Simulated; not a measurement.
# The substitutional impurity C_As in AlAs (F-43m) at charge −1, part 2 of 2

How does the lattice of AlAs (F-43m) respond to C_As at charge −1, and which states lie at the filling edge? The model is a cell of 128 host atoms with 1 As taken out and 1 C put in.

Plane-wave PAW DFT, LDA; relaxation and single points of a defect supercell at fixed charge in a uniform background.

So far: Set-up; Relaxation, LDA.

## Step 3: Levels and charges at this geometry

Level of this step: plane-wave PAW DFT, LDA; single point of a charged defect supercell on the structure relaxed with LDA.

The relaxed structure is kept and the sampling changed to a 2×2×2 shifted mesh. This run also reports how far each state near the gap is spread.

The sampling is now a 2×2×2 shifted mesh.

qm1.point/input.yaml reads:

```yaml
crystal:
  checkpoint: "../qm1.relax_smeared.run"
  host: checkpoint
total_charge: -1
basis:
  ecutwfc: 420
  xc_grid: 2
hamiltonian:
  xc: lda
kpoints:
  mp_grid: { grid: [2, 2, 2], shift: [0.5, 0.5, 0.5] }
scf:
  occupations: { method: fermi_dirac, width: 0.01 }
  max_iter: 80
output:
  forces: true
  eigenvalues: true
  charged_corrections:
    epsilon: 9.51
    static_epsilon: 11.54
    defect_position: [0.3125, 0.5625, 0.5625]
  eigenstates: { localisation: true }
  populations: true
  band_densities: [{ bands: [v1, v1] }, { bands: [c1, c1] }]
  write_density: true
  write_potential: true
  volumetric_format: npy
  elf: true
checkpoint:
  write: "../qm1.point.run"
  compress: false
  write_wavefunctions: false
  write_every: 100000
```

The run is started by

```bash
$ dft run input.yaml --threads 4 --pin off --max-ram 18841MiB --backend cpu --events-out ev --progress --plain --runs-dir out
```

Numbers of over 12 decimals in the logs are rounded to 6 here.

The log of the run:

```text
[...]
Warning: at least one further symmetry operation maps every atom of the structure, as the run holds it, onto an atom to within 3.31e-5 (fractional), and is not used: no operation is sought that the atoms, as the run holds them, miss by more than 2.00e-5, [...]
crystal.checkpoint: the structure is that of <dir>, a `relax` run, at its step 7: its result, under lda at a charge of -1 e; 128 atoms read, 0 with a starting moment; no density is read with it (checkpoint.read); crystal.structure_sha256 for this input is
[...]
Crystal: 128 atoms, lattice volume = 2853.780 Å³
Basis set: ecut = 420 eV, 55657 PW (Γ), exchange–correlation on 216×216×216 points (8 copies of the dense FFT grid, shifted against one another)
Bands: 699, of which v1, the nominal top of the filled ones, is band 571 counted from 1 (570 counted from 0)
Symmetry: 1 space group operations
[...]
k-points: 4 of 8 (time reversal used)
[...]
SCF iter   1: F=—  HF=-333860.426192 eV  |F-HF|=—  |Δ(HF+E_count)|=         —  Δρ=4.54e-3  dr2=4.33e-1  ethr=1.77e-3  ⟨swp⟩=6.0  Hψ=10719  notcnv=0  defer=202
[...]
SCF iter   8: F=-333860.251648 eV  HF=-333860.251648 eV  |F-HF|=4.13e-8  |Δ(HF+E_count)|=   4.10e-7  Δρ=1.07e-6  dr2=4.53e-8  ethr=8.76e-12  ⟨swp⟩=15.0  Hψ=23151  notcnv=0
SCF 1 converged in 8 iterations: F = -333860.251648 eV  dr2 = 4.53e-8
[...]
SCF converged after 8 iterations
Free energy (F): -333860.251648 eV
[...]
Internal energy: -333860.251648 eV  (E = F + TS)
E sigma→0 (E₀):  -333860.251648 eV
Fermi energy:    6.951392 eV
[...]
--- Forces (eV/Å), atoms counted from 1 ---
  atom   1  Al     0.00053725    -0.00210662    -0.00161058
  atom   2  As     0.00204738     0.00100747     0.00083424
  [... 19 atoms left out ...]
  atom  22  As    -0.02237435     0.00742563     0.00731616
  [... 23 atoms left out ...]
  atom  46  As     0.00789692    -0.02181440     0.00711896
  [... 5 atoms left out ...]
  atom  52  As     0.00806189     0.00749711    -0.02211654
  atom  53  Al     0.01122764     0.00888234     0.00989507
  atom  54  C      0.00208724     0.00313238     0.00035628
  atom  55  Al    -0.01204976    -0.01213345     0.01063981
  [... 5 atoms left out ...]
  atom  61  Al    -0.01224092     0.01087090    -0.01233117
  [... 16 atoms left out ...]
  atom  78  As     0.00814206    -0.00591153     0.02429037
  [... 5 atoms left out ...]
  atom  84  As     0.00776777     0.02479682    -0.00654175
  atom  85  Al     0.01016981    -0.01234944    -0.01219460
  [... 43 atoms left out ...]
  max |Σ_I F_I| component: 2.87e-6 eV/Å
--- Charged-cell corrections in eV (Makov–Payne, q = -1.000 e, ε = 9.510 of the electrons, 11.540 with the ions) ---
[...]
E_corr1          = +0.154161  (monopole, q²α_M/2εL)
  F Makov-Payne    = n/a  (the rows are of the electrons' constant alone; dft place-levels tells what screens the charge)
[...]
--- Band table (eV) ---
[...]
[... further k-points left out ...]
--- Löwdin populations: 128 sites ---
  site symbol       q [e]
     0     Al      2.6057
     1     As     15.3562
  [... 19 atoms left out ...]
    21     As     15.3554
  [... 23 atoms left out ...]
    45     As     15.3554
  [... 5 atoms left out ...]
    51     As     15.3554
    52     Al      2.4631
    53      C      5.0813
    54     Al      2.4631
  [... 5 atoms left out ...]
    60     Al      2.4631
  [... 16 atoms left out ...]
    77     As     15.3553
  [... 5 atoms left out ...]
    83     As     15.3553
    84     Al      2.4631
  [... 43 atoms left out ...]
  spilling = 0.002804 (of n_electrons = 1142.000000)
--- Band densities, each state counted as filled ---
  window                                       electrons  max residual (eV)  cut levels
  bands: [v1, v1]                               2.000000             1.9e-9           1
  bands: [c1, c1]                               2.000000             2.3e-5           1
```

Run time: 14 min. Hardware: 4 threads of Arm Neoverse V2, shared host; peak memory 14 GiB.

Under LDA at a 2×2×2 shifted mesh the largest force component on this structure is 0.02 eV/Å.

From eigenstates.tsv, first k-point; energies on the run's zero. The participation number counts the atoms that a state is spread over, of 128; bands count from 0.

| spin | band | energy (eV) | occupation | participation | largest share on | share |
| --- | --- | --- | --- | --- | --- | --- |
| both | 565 | 5.833 | 2.00 | 87.2 | As96 | 0.02 |
| both | 566 | 5.874 | 2.00 | 78.0 | As24 | 0.03 |
| both | 567 | 5.951 | 2.00 | 93.8 | As46 | 0.02 |
| both | 568 | 5.951 | 2.00 | 93.8 | As52 | 0.02 |
| both | 569 | 6.209 | 2.00 | 100.6 | As46 | 0.01 |
| both | 570 | 6.209 | 2.00 | 100.6 | As52 | 0.02 |
| both | 571 | 7.694 | 0.00 | 115.3 | Al85 | 0.01 |
| both | 572 | 7.694 | 0.00 | 115.3 | Al61 | 0.01 |
| both | 573 | 7.744 | 0.00 | 116.0 | Al37 | 0.01 |
| both | 574 | 8.272 | 0.00 | 73.7 | C54 | 0.03 |
| both | 575 | 8.332 | 0.00 | 118.5 | Al85 | 0.01 |

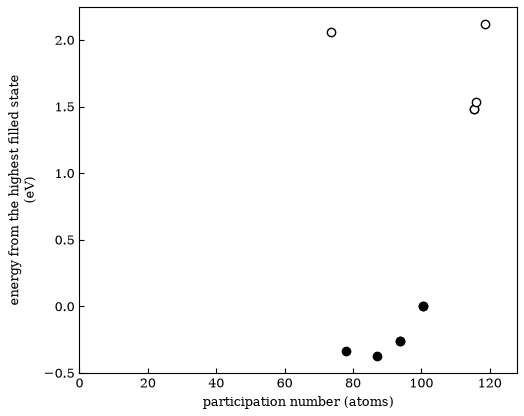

States next to the filling edge at the first k-point: energy against spread. Filled marks are occupied, open marks empty.

Under LDA at the first k-point of a 2×2×2 shifted mesh, the highest filled state is spread over 101 of 128 atoms, and the lowest empty one, 1.49 eV above it, is spread over 115 of 128 atoms.

Löwdin populations of the atoms near the centre, and their excess over far atoms of the same element, which can also hold differences between inequivalent host sites (the log counts sites from 0):

| atom | distance from the centre (Å) | electrons | excess |
| --- | --- | --- | --- |
| C54 | 0.00 | 5.081 | - |
| Al53 | 2.00 | 2.463 | -0.143 |
| Al85 | 2.01 | 2.463 | -0.143 |
| Al55 | 2.01 | 2.463 | -0.143 |
| Al61 | 2.01 | 2.463 | -0.143 |
| As46 | 3.88 | 15.355 | 0.000 |
| As78 | 3.88 | 15.355 | 0.000 |
| As52 | 3.88 | 15.355 | 0.000 |

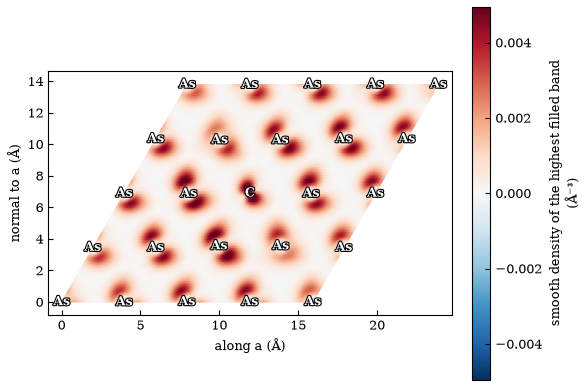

Smooth density of the highest filled band in the ac plane at fractional y = 0.563, through the centre, with atoms of As and C within 0.45 Å of it.

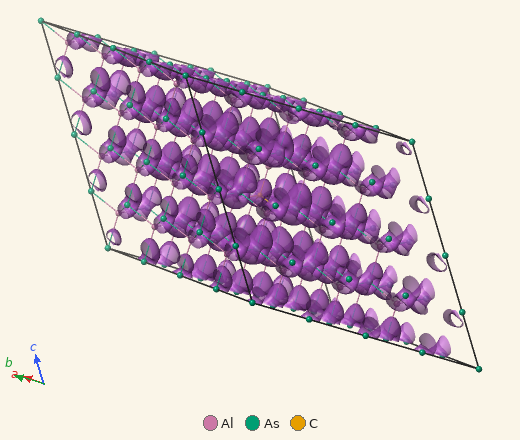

Surface of smooth density of the highest filled band = 0.002 Å⁻³, which holds about 50 % of the integral of its size. Bonds to atoms that aren't drawn are left out. C lies hidden behind other atoms in this view.

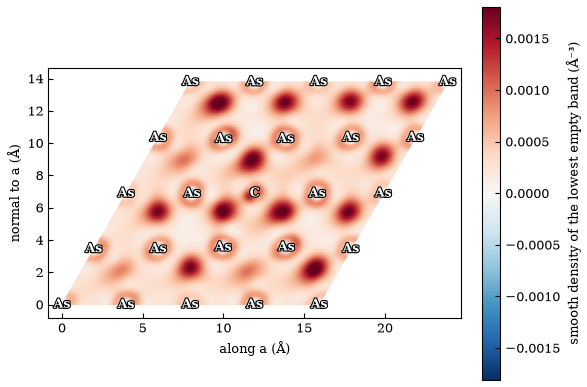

Smooth density of the lowest empty band in the ac plane at fractional y = 0.563, through the centre, with atoms of As and C within 0.45 Å of it.

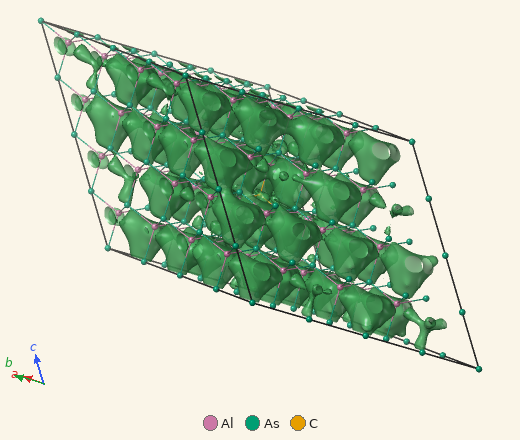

Surfaces of smooth density of the lowest empty band = ±9.5e-4 Å⁻³, which hold about 50 % of the integral of its size. The two colours are the two signs. Bonds to atoms that aren't drawn are left out. C lies hidden behind other atoms in this view.

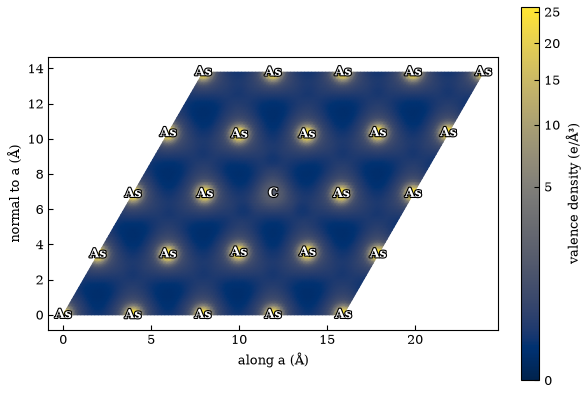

Valence density in the ac plane at fractional y = 0.563, through the centre, with atoms of As and C within 0.45 Å of it. It is the smooth field of the valence electrons, not physical close to the nuclei. The colour scale is stretched toward low values.

From the caveats of place-levels on the LDA run of this state at a 2×2×2 shifted mesh, each cut to its opening words:

- charge −1: it parts from the run at its places by a charge that spreads by about 5.5 Å along one vector (2.3 Å or more is wide), by its potential at epsilon 9.51, taken [...]

## Step 4: Outcome

* charge: −1
* total moment: none, the run has no spin polarisation
* energy gained in the first finished relaxation of this state as set up: 5.25 eV, from the randomly displaced start
* largest displacement from the ideal sites: 0.43 Å
* neighbours of C54: Al 2.01, Al 2.01, Al 2.01, Al 2.01, As 3.88, As 3.88, As 3.88, As 3.88, As 3.88, As 3.88, As 3.88, As 3.88, As 3.88, As 3.88 Å
* move of C54 off its site: 0.00 Å
* highest filled state at the first k-point: spread over 101 of 128 atoms
* lowest empty state at the first k-point: 1.49 eV above it, spread over 115 of 128 atoms

What this shows: At charge −1 the cell relaxes by 5.25 eV from its start (a figure that depends in part on that start) in its first finished relaxation; after the last one (LDA) atoms stand up to 0.43 Å from the ideal sites; at the first k-point the highest filled state is spread over 101 of 128 atoms and the lowest empty one lies 1.49 eV above it. place-levels (LDA) holds charge −1 at 0 μB. The energy fell by 5.247 eV from the randomly displaced start; against the sites as typed, Al55 ends farthest off, by 0.43 Å. Against a neutral run at the same places, place-levels reads the difference in charge as wide (5.53 Å where it is widest against the cell, wide from 2.25 Å); the carrier so read can be that of either run. Limits: LDA makes the gap too small and tends to spread out bound carriers.

[Logs are printed without paths, hosts, clocks, repeated set-up lines and the standing remarks that a program may print on its own settings, such as how far it seeks lower states.]

[Hosts, paths, dates, database ids (printed as entryN), source tags and the programs' standing remarks are cut or masked in the printed files.]

[A defect's name tells the site on which it was built; relaxed atoms can leave that site.]

[For some hosts the program warned that the k-mesh of the response run may be too coarse for force constants and the static dielectric constant; such warnings are not shown here.]
